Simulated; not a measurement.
Consider MnPt3, space group Pm-3m.

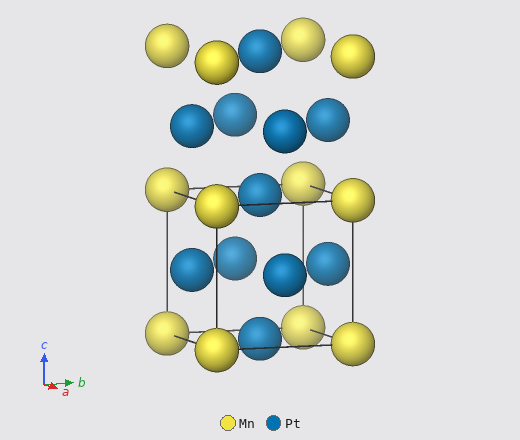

The structure (manganese yellow, platinum blue). 1×1×2 cells are drawn. Some periodic images of atoms are drawn too.

The structure is cubic, space group Pm-3m (No. 221). Conventional cell: a = 3.900 Å, b = 3.900 Å, c = 3.900 Å, α = 90.00°, β = 90.00°, γ = 90.00°. Mn has 12 Pt at 2.76 Å nearest. Pt has 4 Mn at 2.76 Å and 8 Pt at 2.76 Å nearest. Farther neighbours are not listed.

```cif
data_structure
_symmetry_space_group_name_H-M 'P 1'
_symmetry_Int_Tables_number 1
_cell_length_a 3.9000
_cell_length_b 3.9000
_cell_length_c 3.9000
_cell_angle_alpha 90.000
_cell_angle_beta 90.000
_cell_angle_gamma 90.000
_cell_volume 59.32
loop_
_atom_site_label
_atom_site_type_symbol
_atom_site_fract_x
_atom_site_fract_y
_atom_site_fract_z
_atom_site_occupancy
Mn1 Mn 0.00000 0.00000 0.00000 1
Pt2 Pt 0.00000 0.50000 0.50000 1
Pt3 Pt 0.50000 0.00000 0.50000 1
Pt4 Pt 0.50000 0.50000 0.00000 1
```

Level of theory: PBE; plane-wave spin-polarised DFT, collinear, PAW, self-consistent single point; PAW set soft_1. Run with cutoff 420 eV, 8×8×8 k-mesh, Fermi-Dirac occupations, smearing width 0.05 eV, search for lower states off, initial order ferro +, supercell matrix ([1, 0, 0], [0, 1, 0], [0, 0, 1]), start orbitals atoms, PAW set soft 1, starting moments 3.5 0 0 0 μB. The run is spin-polarised. Functional: PBE. The cell is a database entry; whether it is the phase that this substance takes at low temperature was not checked, so the results belong to this structure alone. The program's own search for lower states was off in the run that this rests on.

Question: What does the calculation give for the site moment?

The site moments add up to 4.20 μB, as the cell's moment does. Symmetry leaves 2 kinds of site among the 4 atoms, and equivalent atoms carry values of equal size. Of the site moment by atom, the largest in size is 3.76 μB, on Mn1.

Site moment by atom:

```csv
atom,site moment (μB)
Mn1,3.76
Pt2,0.15
Pt3,0.15
Pt4,0.15
```

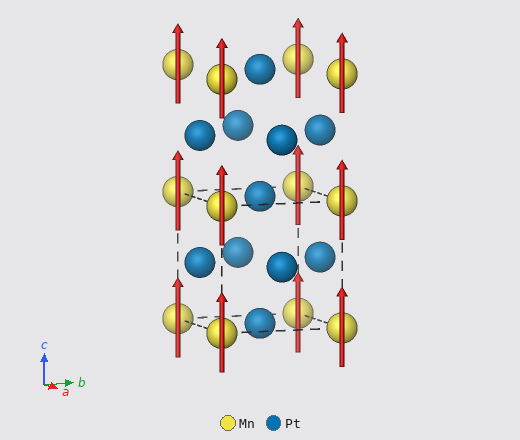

Site moment as arrows, the longest 3.76 μB. Up and down stand for the sign. Arrows give size and sign along the axis of quantisation, drawn up and down the page. 1×1×2 cells are drawn.

The run (SCF, PBE, spin-polarised, MnPt3, 4 atoms, k-mesh 8×8×8, cutoff 420 eV) took 2.9 s on 4 threads of Intel Xeon 6975P-C (Granite Rapids), shared host.

[Logs and program files are shortened in this print: banners, set-up blocks, solver, clock and traceback lines can be left out without a mark of their own.]

[Logs are printed without paths, hosts, clocks, repeated set-up lines and the standing remarks that a program may print on its own settings, such as how far it seeks lower states.]

[Hosts, paths, dates, database ids (printed as entryN), source tags and the programs' standing remarks are cut or masked in the printed files.]

[Where a cell is said to come from a database of computed structures, the database is the Materials Project.]
